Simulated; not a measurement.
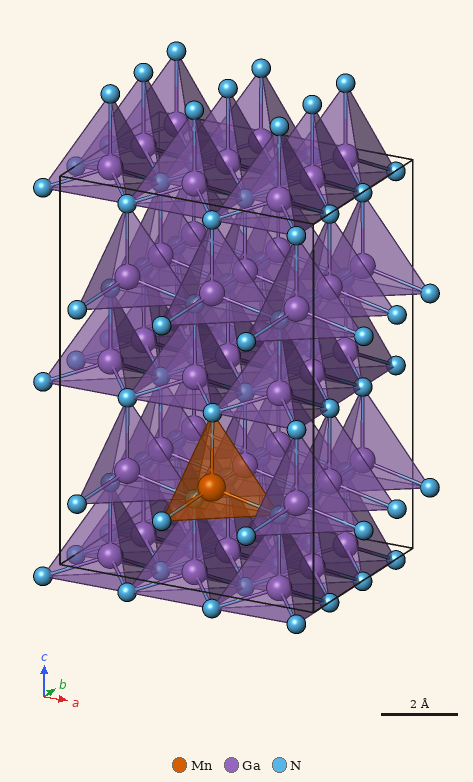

Fig. 1: The structure as given in the input (polyhedral view of the cell of the calculation, seen slightly off an axis; polyhedra are completed across the faces of the cell).

**MnGa$_{35}$N$_{36}$: geometry relaxation (part 1 of 4)**

MnGa$_{35}$N$_{36}$ (defect cell, 72 atoms in the cell), computed with DFT PBE, scalar-relativistic, plane waves, PAW, spin-polarised.

The structure derives from a Materials Project entry. It belongs to a series of runs on one base structure; here: Mn on a Ga site (b), charge +0, atoms relaxed at the host's cell, started again with a moment of 2 μB.

The input
```yaml
crystal:
  lattice:
    - [-4.8275562052, -8.3615726238, 0.0]
    - [9.6551124103, 0.0, 0.0]
    - [0.0, 0.0, 10.4863367579]
  atoms:
    - { symbol: Mn, position: [0.5552242314, 0.1104330703, 0.2487378484], spin: 2.0 }
    - { symbol: Ga, position: [0.5560049485, 0.1120048561, 0.7486236051] }
    - { symbol: Ga, position: [0.5554921412, 0.4438873378, 0.2502105809] }
    - { symbol: Ga, position: [0.5556930636, 0.4450464607, 0.7498326509] }
    - { symbol: Ga, position: [0.2214963652, 0.1107653435, 0.2501552861] }
    - { symbol: Ga, position: [0.2221282276, 0.1114257991, 0.7496742415] }
    - { symbol: Ga, position: [0.556390527, 0.7788378847, 0.2494424917] }
    - { symbol: Ga, position: [0.5559568452, 0.7781842384, 0.7491692058] }
    - { symbol: Ga, position: [0.2223548943, 0.4446571943, 0.2497221523] }
    - { symbol: Ga, position: [0.2225050706, 0.4449605904, 0.749552272] }
    - { symbol: Ga, position: [0.8893041656, 0.1107553595, 0.2501351301] }
    - { symbol: Ga, position: [0.889334057, 0.1114172244, 0.7496565455] }
    - { symbol: Ga, position: [0.2225472153, 0.7788612671, 0.2494424807] }
    - { symbol: Ga, position: [0.2222813355, 0.7781899499, 0.749179227] }
    - { symbol: Ga, position: [0.8884151861, 0.4438434951, 0.2501893741] }
    - { symbol: Ga, position: [0.8893805513, 0.4450374531, 0.7498198316] }
    - { symbol: Ga, position: [0.8886696344, 0.7772308529, 0.2496978815] }
    - { symbol: Ga, position: [0.8890230054, 0.7780044219, 0.7495373162] }
    - { symbol: Ga, position: [0.4455448, 0.8910973189, 0.4995593168] }
    - { symbol: Ga, position: [0.4444055332, 0.8887264311, 0.9973314477] }
    - { symbol: Ga, position: [0.4447567128, 0.2231304143, 0.5004853726] }
    - { symbol: Ga, position: [0.4440875624, 0.2218336565, 0.9990138431] }
    - { symbol: Ga, position: [0.1114442511, 0.8895501058, 0.4995338898] }
    - { symbol: Ga, position: [0.1109670535, 0.8888881711, 0.9993932591] }
    - { symbol: Ga, position: [0.4447249156, 0.5565536692, 0.4994517761] }
    - { symbol: Ga, position: [0.4445822906, 0.5557125878, 0.9995342556] }
    - { symbol: Ga, position: [0.1114518017, 0.2229115542, 0.4998044295] }
    - { symbol: Ga, position: [0.1111969371, 0.2223379275, 0.9996909415] }
    - { symbol: Ga, position: [0.7781386441, 0.8895424586, 0.4995266211] }
    - { symbol: Ga, position: [0.7779796038, 0.8888790578, 0.9993906924] }
    - { symbol: Ga, position: [0.1118410162, 0.5565286752, 0.4994429704] }
    - { symbol: Ga, position: [0.1111914423, 0.5557104125, 0.9995415606] }
    - { symbol: Ga, position: [0.7782856976, 0.2230944074, 0.500445709] }
    - { symbol: Ga, position: [0.7778019331, 0.2218200774, 0.9989737272] }
    - { symbol: Ga, position: [0.7779589151, 0.555891649, 0.4997783394] }
    - { symbol: Ga, position: [0.7777131729, 0.5553814052, 0.9996609273] }
    - { symbol: "N", position: [0.5570711693, 0.1142680259, 0.4408382428] }
    - { symbol: "N", position: [0.5556907487, 0.1113442225, 0.9370667052] }
    - { symbol: "N", position: [0.5557000097, 0.4452857154, 0.4381701582] }
    - { symbol: "N", position: [0.5556009422, 0.4445562465, 0.9382060517] }
    - { symbol: "N", position: [0.2224310025, 0.1117754507, 0.4382287863] }
    - { symbol: "N", position: [0.2217472668, 0.1108605917, 0.9378722375] }
    - { symbol: "N", position: [0.555829917, 0.7789530318, 0.4376313725] }
    - { symbol: "N", position: [0.556024295, 0.7776525966, 0.9373664286] }
    - { symbol: "N", position: [0.2225696394, 0.4450979278, 0.4379141477] }
    - { symbol: "N", position: [0.2223411116, 0.4446273802, 0.9380025575] }
    - { symbol: "N", position: [0.8893272276, 0.1117733747, 0.4382115027] }
    - { symbol: "N", position: [0.8891749842, 0.1108453235, 0.9378408616] }
    - { symbol: "N", position: [0.2231408506, 0.7789325966, 0.4376303342] }
    - { symbol: "N", position: [0.2217048466, 0.777660374, 0.9373851472] }
    - { symbol: "N", position: [0.8895891126, 0.4452577595, 0.4381560693] }
    - { symbol: "N", position: [0.889012031, 0.4445642997, 0.938194341] }
    - { symbol: "N", position: [0.8890824787, 0.7781162198, 0.437927425] }
    - { symbol: "N", position: [0.8887978156, 0.777536214, 0.9379431277] }
    - { symbol: "N", position: [0.4447866052, 0.8894008184, 0.1848467837] }
    - { symbol: "N", position: [0.4446238639, 0.8892076417, 0.6881292448] }
    - { symbol: "N", position: [0.4426866017, 0.221286436, 0.1874050013] }
    - { symbol: "N", position: [0.4441664915, 0.2231147892, 0.6888510267] }
    - { symbol: "N", position: [0.1107800193, 0.8888605608, 0.1878454302] }
    - { symbol: "N", position: [0.111161652, 0.8892684834, 0.6877619966] }
    - { symbol: "N", position: [0.444693182, 0.5559000502, 0.1880547842] }
    - { symbol: "N", position: [0.4446715133, 0.5560840916, 0.6877595315] }
    - { symbol: "N", position: [0.1112858691, 0.2225234879, 0.188064029] }
    - { symbol: "N", position: [0.1114189902, 0.222796371, 0.6880102333] }
    - { symbol: "N", position: [0.7781722065, 0.888831561, 0.1878455409] }
    - { symbol: "N", position: [0.7781497198, 0.8892641564, 0.6877530051] }
    - { symbol: "N", position: [0.1112512225, 0.5558965469, 0.1880623388] }
    - { symbol: "N", position: [0.1114522396, 0.5560852721, 0.6877563532] }
    - { symbol: "N", position: [0.7786178967, 0.2212206986, 0.1873017969] }
    - { symbol: "N", position: [0.778952521, 0.2230973427, 0.688838238] }
    - { symbol: "N", position: [0.7774545271, 0.5548479321, 0.1880909406] }
    - { symbol: "N", position: [0.7779232335, 0.5558116767, 0.6880734796] }
  host:
    lattice:
      - [3.2183708034, 0.0, 0.0]
      - [-1.6091854017, 2.7871908746, 0.0]
      - [0.0, 0.0, 5.243168379]
    atoms:
      - { symbol: Ga, position: [0.6666666667, 0.3333333333, 0.4991348589] }
      - { symbol: Ga, position: [0.3333333333, 0.6666666667, 0.9991348589] }
      - { symbol: "N", position: [0.6666666667, 0.3333333333, 0.8758651411] }
      - { symbol: "N", position: [0.3333333333, 0.6666666667, 0.3758651411] }
basis:
  ecutwfc: 420
  xc_grid: 2
kpoints:
  mp_grid: { grid: [2, 2, 2], shift: [0.0, 0.0, 0.0] }
hamiltonian:
  xc: pbe
scf:
  occupations: { method: gaussian, width: 0.01 }
output:
  forces: true
  stress: false
  eigenvalues: true
  populations: true
  charged_corrections:
    defect_position: [0.55555556, 0.11111111, 0.24956743]
    epsilon: [[10.4937, 0.0, 0.0], [0.0, 10.4937, 0.0], [0.0, 0.0, 11.6911]]
  write_density: true
  write_potential: true
  elf: true
  volumetric_format: npy
magnetization:
  spin_polarized: true
relax:
  adjacent_minimum: "off"
  f_tol: 0.025
  max_steps: 45
```

Run on 8 threads of Intel Xeon (Granite Rapids), 32 GiB of memory available, shared host.

Launched with:
```bash
dft run input.yaml --threads 8 --pin off --max-ram 20480MiB --backend cpu --events-out ev --progress --plain --runs-dir out
```

Output
```
Engine: dft, x86_64-unknown-linux-gnu
Pseudopotentials: kind: paw
Pseudopotential: Mn, paw, valence charge 15, recommended cutoff 420 eV (normal), Mn.paw
Pseudopotential: Ga, paw, valence charge 13, recommended cutoff 420 eV (normal), Ga.paw
Pseudopotential: N, paw, valence charge 5, recommended cutoff 420 eV (normal), N.paw
Functional definition: PBE
  parameter kappa = 0.804
  parameter beta = 0.06672455060314922
  exchange = pbe_x(kappa = kappa, mu = beta*pi^2/3)
  correlation = pbe_c(beta = beta)
Crystal: 72 atoms, lattice volume = 846.582 Å³
Basis set: ecut = 420 eV, 16529 PW (Γ), exchange–correlation on 144×144×144 points (8 copies of the dense FFT grid, shifted against one another)
Bands: 398, of which v1, the nominal top of the filled ones, is band 325 counted from 1 (324 counted from 0)
Symmetry: 1 space group operations
Space group: P1 (ITA 1), of the structure as read, at distance tolerance 9.5e-5 Å
Magnetic group: BNS 1.1 (UNI 1), of the structure as read, at distance tolerance 9.5e-5 Å
k-points: 8
Non-local potential: Mn, projectors of the file, l = 0: 3, l = 1: 2, l = 2: 3, l = 3: 1
Non-local potential: Ga, projectors of the file, l = 0: 2, l = 1: 2, l = 2: 3, l = 3: 1
Non-local potential: N, projectors of the file, l = 0: 2, l = 1: 2, l = 2: 1
PAW form: soft (Blöchl's): semilocal exchange-correlation on the pseudo side does not see the compensation charge
PAW one-centre angular grid: Mn, 590 points (default); XC on 64 Gauss nodes
PAW one-centre angular grid: Ga, 590 points (default); XC on 64 Gauss nodes
PAW one-centre angular grid: N, 110 points (default); XC on 64 Gauss nodes
Initial density: superposition of atomic densities (chi_scale 0.1, normalization cell, long waves kept (reshape's long-wave potential 0.16 eV rms))
Starting moments: Σ|m| = 2 μB on 1 of 72 sites
Initial wavefunctions: pseudopotential atomic-orbital guess
Functional: x = pbe(κ = 0.804, μ = 0.2195149727645171), c = pbe(β = 0.06672455060314922)
SCF iter   1: F=—  HF=-150179.909082 eV  |F-HF|=—  |Δ(HF+E_count)|=         —  Δρ=5.49e-2 (↑5.49e-2 ↓4.98e-2)  dr2=8.64e1  dr2_m=1.42e0  M=3.185 μB ∫|m|=3.187 μB  β_m=0.30  ethr=3.10e-3  ⟨swp⟩=5.4  Hψ=19904  notcnv=0  defer=313
Mixer restart at iter 1: flushing history
preconditioner: auto → Kerker (q_TF=auto, 2.611 Å⁻¹)  [metal: Δε(μ)=0.001 eV  Ē_g=16.286 eV  σ=0.010 eV  W_gap=0.04  n_scr=242 (ndim 8)  ℏωp=32.3 eV  f_vac=0.000  D(μ)=48.93/eV (n_scr^D=454)]
spin=Collinear: Kerker preconditioning applied to the charge; magnetization (m = ρ↑ − ρ↓) channel mixes plain (no charge-response kernel on spin).
SCF iter   2: F=—  HF=-150166.064308 eV  |F-HF|=—  |Δ(HF+E_count)|=    1.38e1  Δρ=3.59e-2 (↑3.59e-2 ↓3.17e-2)  dr2=3.41e1  dr2_m=1.13e0  M=3.593 μB ∫|m|=3.597 μB  β_m=0.53  ethr=3.10e-3  ⟨swp⟩=2.6  Hψ=8811  notcnv=0  defer=1083
SCF iter   3: F=—  HF=-150159.184568 eV  |F-HF|=—  |Δ(HF+E_count)|=    6.88e0  Δρ=1.18e-2 (↑1.18e-2 ↓1.10e-2)  dr2=3.58e0  dr2_m=2.35e-1  M=4.000 μB ∫|m|=4.066 μB  β_m=0.76  ethr=3.10e-3  ⟨swp⟩=2.9  Hψ=9951  notcnv=0  defer=1083
SCF iter   4: F=—  HF=-150158.974825 eV  |F-HF|=—  |Δ(HF+E_count)|=   2.10e-1  Δρ=3.71e-3 (↑3.03e-3 ↓3.71e-3)  dr2=5.22e-1  dr2_m=6.65e-3  M=4.000 μB ∫|m|=4.196 μB  β_m=0.87  ethr=5.50e-4  ⟨swp⟩=2.7  Hψ=7892  notcnv=0  defer=1075
SCF iter   5: F=—  HF=-150159.133105 eV  |F-HF|=—  |Δ(HF+E_count)|=   1.58e-1  Δρ=3.12e-3 (↑3.12e-3 ↓1.51e-3)  dr2=1.81e-1  dr2_m=1.56e-2  M=4.000 μB ∫|m|=4.252 μB  β_m=0.80  ethr=8.04e-5  ⟨swp⟩=2.9  Hψ=12197  notcnv=0  defer=1075
preconditioner: auto → Resta (q_TF=auto, 2.611 Å⁻¹)  ε∞=5.0  [insulator: Δε(μ)=0.063 eV  Ē_g=16.110 eV  σ=0.010 eV  W_gap=1.00  n_scr=242 (ndim 8)  ℏωp=32.3 eV  f_vac=0.002  D(μ)=0.00/eV (n_scr^D=0)  ε∞_Penn≈5.0]
spin=Collinear: Resta preconditioning applied to the charge; magnetization (m = ρ↑ − ρ↓) channel mixes plain (no charge-response kernel on spin).
SCF iter   6: F=—  HF=-150159.110061 eV  |F-HF|=—  |Δ(HF+E_count)|=         —  Δρ=9.28e-4 (↑9.28e-4 ↓7.20e-4)  dr2=2.80e-2  dr2_m=3.02e-4  M=4.000 μB ∫|m|=4.272 μB  β_m=0.80  ethr=2.78e-5  ⟨swp⟩=3.0  Hψ=11737  notcnv=0  defer=1075
SCF iter   7: F=—  HF=-150159.108744 eV  |F-HF|=—  |Δ(HF+E_count)|=   1.32e-3  Δρ=5.76e-4 (↑5.76e-4 ↓2.76e-4)  dr2=6.34e-3  dr2_m=3.65e-4  M=4.000 μB ∫|m|=4.282 μB  β_m=0.87  ethr=4.31e-6  ⟨swp⟩=2.8  Hψ=12195  notcnv=0  defer=1075
SCF iter   8: F=—  HF=-150159.108566 eV  |F-HF|=—  |Δ(HF+E_count)|=   1.78e-4  Δρ=2.46e-4 (↑2.46e-4 ↓2.46e-4)  dr2=1.91e-3  dr2_m=4.05e-5  M=4.000 μB ∫|m|=4.279 μB  β_m=0.84  ethr=9.76e-7  ⟨swp⟩=2.8  Hψ=11715  notcnv=0  defer=1075
SCF iter   9: F=—  HF=-150159.108488 eV  |F-HF|=—  |Δ(HF+E_count)|=   7.80e-5  Δρ=7.49e-5 (↑6.15e-5 ↓7.49e-5)  dr2=1.47e-4  dr2_m=1.03e-5  M=4.000 μB ∫|m|=4.280 μB  β_m=0.88  ethr=2.93e-7  ⟨swp⟩=2.0  Hψ=11059  notcnv=0  defer=1075
SCF iter  10: F=—  HF=-150159.108519 eV  |F-HF|=—  |Δ(HF+E_count)|=   3.08e-5  Δρ=6.31e-5 (↑6.31e-5 ↓4.37e-5)  dr2=9.39e-5  dr2_m=2.78e-6  M=4.000 μB ∫|m|=4.280 μB  β_m=0.76  ethr=2.25e-8  ⟨swp⟩=2.0  Hψ=11570  notcnv=0  defer=1075
SCF iter  11: F=—  HF=-150159.108511 eV  |F-HF|=—  |Δ(HF+E_count)|=   7.86e-6  Δρ=2.41e-5 (↑2.41e-5 ↓1.44e-5)  dr2=1.08e-5  dr2_m=3.96e-7  M=4.000 μB ∫|m|=4.280 μB  β_m=0.82  ethr=1.44e-8  ⟨swp⟩=2.0  Hψ=10990  notcnv=0  defer=1075
SCF iter  12: F=-150159.108511 eV  HF=-150159.108512 eV  |F-HF|=3.69e-7  |Δ(HF+E_count)|=   9.95e-7  Δρ=6.19e-6 (↑6.19e-6 ↓5.91e-6)  dr2=1.23e-6  dr2_m=2.71e-8  M=4.000 μB ∫|m|=4.280 μB  ethr=1.66e-9  ⟨swp⟩=13.8  Hψ=55876  notcnv=0
SCF 1 converged in 12 iterations: F = -150159.108511 eV  dr2 = 1.23e-6
  greatest PAW one-centre occupation: 1.002 electrons in one spin orbital (limit 2), on the Mn atom at site 0 (counted from 0), in its partial waves of l = 1
relax step   1: F+E_penalty+E_count = -150159.10851136 eV  Δ(F+E_penalty+E_count) = +0.000e0 eV  max|allowed force component| = 1.274e-2 eV/Å  Δτ_max = 0.0000 Å  (12 SCF iters, dr2 threshold 1.56e-5 eV, accepted)
Initial density: handed on by an earlier stage of this run
Starting moments: Σ|m| = 2 μB on 1 of 72 sites; this step starts from the density that it was given
Initial wavefunctions: those handed on with the density
iter 1 solved again at ethr=1.86e-10 eV; its pass at ethr=3.10e-3 eV (dr2=1.21e-6 eV) is discarded
SCF iter   1: F=—  HF=-150159.108512 eV  |F-HF|=—  |Δ(HF+E_count)|=         —  Δρ=6.10e-6 (↑6.10e-6 ↓5.82e-6)  dr2=1.21e-6  dr2_m=2.68e-8  M=4.000 μB ∫|m|=4.280 μB  β_m=0.65  ethr=1.86e-10  ⟨swp⟩=1.0  Hψ=14784  notcnv=0
preconditioner: auto → Resta (q_TF=auto, 2.611 Å⁻¹)  ε∞=5.0  [insulator: Δε(μ)=0.048 eV  Ē_g=16.120 eV  σ=0.010 eV  W_gap=1.00  n_scr=242 (ndim 8)  ℏωp=32.3 eV  f_vac=0.011  D(μ)=0.07/eV (n_scr^D=0)  ε∞_Penn≈5.0]
spin=Collinear: Resta preconditioning applied to the charge; magnetization (m = ρ↑ − ρ↓) channel mixes plain (no charge-response kernel on spin).
SCF iter   2: F=—  HF=-150159.108512 eV  |F-HF|=—  |Δ(HF+E_count)|=   1.65e-7  Δρ=4.14e-6 (↑4.14e-6 ↓3.03e-6)  dr2=4.15e-7  dr2_m=1.70e-8  M=4.000 μB ∫|m|=4.280 μB  β_m=0.43  ethr=1.86e-10  ⟨swp⟩=2.0  Hψ=11115  notcnv=0
SCF iter   3: F=—  HF=-150159.108512 eV  |F-HF|=—  |Δ(HF+E_count)|=   5.88e-9  Δρ=1.89e-6 (↑1.74e-6 ↓1.89e-6)  dr2=1.18e-7  dr2_m=3.33e-9  M=4.000 μB ∫|m|=4.280 μB  β_m=0.71  ethr=6.39e-11  ⟨swp⟩=2.0  Hψ=10977  notcnv=0
SCF iter   4: F=-150159.108512 eV  HF=-150159.108512 eV  |F-HF|=1.98e-8  |Δ(HF+E_count)|=   1.31e-7  Δρ=1.12e-6 (↑1.12e-6 ↓9.02e-7)  dr2=3.58e-8  dr2_m=9.99e-10  M=4.000 μB ∫|m|=4.280 μB  ethr=1.54e-11  ⟨swp⟩=7.0  Hψ=33874  notcnv=0
SCF 2 converged in 4 iterations: F = -150159.108512 eV  dr2 = 3.58e-8
relax step   2: F+E_penalty+E_count = -150159.10851199 eV  Δ(F+E_penalty+E_count) = -6.351e-7 eV  max|allowed force component| = 1.299e-2 eV/Å  Δτ_max = 0.0000 Å  (4 SCF iters, accepted)
```

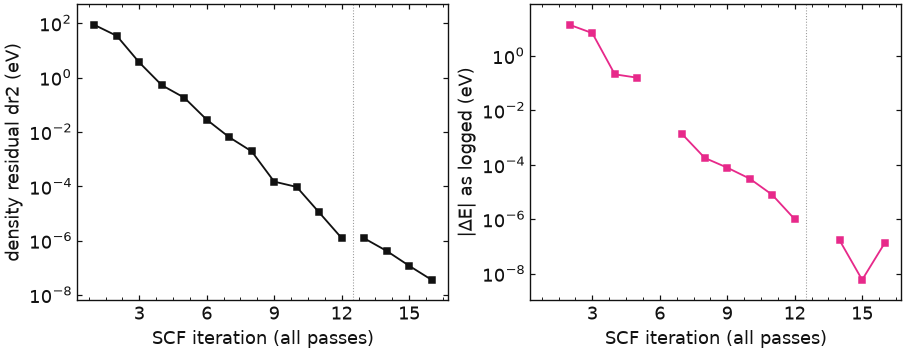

Fig. 2: Convergence of the self-consistent field: density residual dr2 and size of the energy change against the SCF iteration. The dotted lines part the SCF passes of the relaxation: geometry steps, rejected trials and re-solves on a re-selected basis. The passes take 12 and 4 iterations.

```
SCF converged after 4 iterations
Magnetization: 4.0000 μB (327.0000 up, 323.0000 down)
Absolute magnetization: 4.2803 μB (∫|ρ↑−ρ↓|, with the PAW one-centre terms)
Spin contamination: 0.1155 ħ² per cell (⟨S²⟩ above its minimum at these occupations)
Per-site moments (μB) at R_I (Å): [(3.0926422176772004, 0.8109205664518836), (0.00017248661606503188, 0.8112862367018779), (0.0035465234215578626, 0.8113676025113333), (0.0003482056704675649, 0.8096535872874419), (0.004102000401237035, 0.8097654828233154), (0.00039131563370699713, 0.8097796164445847), (0.0037679867054524626, 0.8100408867662998), (0.00035046207232100173, 0.8108051849734482), (3.279285066636572e-5, 0.8112666858975384), (5.8117531478191304e-5, 0.8112011585681171), (0.0040962438901979235, 0.8097605276674013), (0.00039142457681220534, 0.8098487550100069), (0.003768870169090145, 0.8099913223833876), (0.00035004348529179283, 0.8108386037970434), (0.003541399413161083, 0.8113460484526007), (0.00034686518851865335, 0.8096808609158005), (7.934980715644685e-5, 0.8114304119368122), (6.641958948664166e-5, 0.8111831670422982), (0.0023401902157675785, 0.8105750395055068), (0.0044702890266731495, 0.8107153955971841), (0.00351491365305394, 0.8053509036995277), (0.004089196409268626, 0.8112088759056342), (0.0001593420664874641, 0.811064799915918), (7.169937486034655e-5, 0.8105468434069937), (1.4018521345978097e-5, 0.8110893518983678), (1.475584279740828e-5, 0.8109332493606491), (2.4864433245467237e-5, 0.8110895713337946), (-2.278613553447435e-5, 0.8111520949970662), (0.0001593579188021828, 0.8110970215922408), (7.134481636786849e-5, 0.8105677402214638), (1.3648757455816179e-5, 0.8111256839678526), (1.5123804665387708e-5, 0.8109745466956235), (0.0035036313449367563, 0.8054209778874913), (0.004090137809031262, 0.8112210452363249), (0.00014391307615755773, 0.8116062430834187), (7.064702541661215e-5, 0.8109086193017342), (0.04830455914893674, 0.8053509036995277), (-0.0003576725197975072, 0.8108860905659036), (-2.6461090934360217e-5, 0.8110893518983678), (0.0016293737444589911, 0.8109086193017342), (0.0005400624250239039, 0.811064799915918), (0.003398970907122405, 0.8105468434069937), (0.00014026769662228627, 0.8121774945098666), (0.0031877998811250794, 0.8107153955971841), (0.0005395196327221637, 0.8111671576106467), (0.000870638027615369, 0.81141998959725), (0.0005346893301600025, 0.8110970215922408), (0.0034208972650467237, 0.8105677402214638), (0.00013278196210508354, 0.8122065907367142), (0.003162098109590848, 0.8107159964632172), (-3.850354066815215e-5, 0.8111256839678526), (0.0016179130864457099, 0.8109374360028745), (5.6874583467454525e-5, 0.8118371230244552), (0.000760935248783429, 0.8110575064600438), (-0.016239460986414316, 0.8109205664518836), (0.003289919287884498, 0.8110868819281156), (-0.004986645391280339, 0.8097654828233154), (0.005958809668272002, 0.8096535872874419), (-0.00016113605747633279, 0.8099913223833876), (0.0011171942206751368, 0.8111349500500004), (-0.009824080441621329, 0.8119463175490411), (0.0007148720802175251, 0.8108051849734482), (0.0024449811465640727, 0.8112666858975384), (0.0008503136492616299, 0.8110921229080582), (-0.00015905969553991516, 0.8100408867662998), (0.0011205153323220302, 0.8111160794015273), (-0.009852127298481669, 0.8119510051552751), (0.000712108464897087, 0.8108386037970434), (-0.0049090196255590435, 0.8097605276674013), (0.005928305597516705, 0.8096808609158005), (-0.00033410144606099153, 0.8113460484526007), (0.0009131957217712965, 0.8111831670422982)]
Free energy (F): -150159.108512 eV
Harris-Foulkes:  -150159.108512 eV  (|F-HF|=1.98e-8)
Internal energy: -150159.108509 eV  (E = F + TS)
E sigma→0 (E₀):  -150159.108510 eV
Entropy (-TS):   -0.000003 eV (-0.000 meV/atom)
Fermi energy:    10.485232 eV
--- Per-component energies (eV) ---
  E_band       = -700.516499
  E_kinetic    = 9042.316230
  E_local      = -71491.674612  (includes V_loc(G=0)·N_el)
  E_nonlocal   = 16893.223020
  E_hartree    = 32693.938362
  E_xc         = -4665.914859
  E_vxc        = -4895.753189  (∫ρ·V_xc dr)
  E_paw        = -75644.541682  (= ΣΔE_a)
  E_vpaw       = -15636.508429  (= ΣTr[D̂ρ^β])
  E_aug_tail   = 0.002801  (compensation charges beyond the density's cutoff)
  E_ewald      = -56986.457769
  E_smearing   = -0.000003  (= −TS)
  E_closure    = 0.000000  (closes the sum)
  Σ components = -150159.108512   (vs F -150159.108512, Δ=0.00e0)
```

The PBE relaxation behind this (72 atoms in its input) needed 2.1 min (wall time) on 8 threads of Intel Xeon 6975P-C (Granite Rapids). The machine was shared, so the time is rough. The program was a development build.
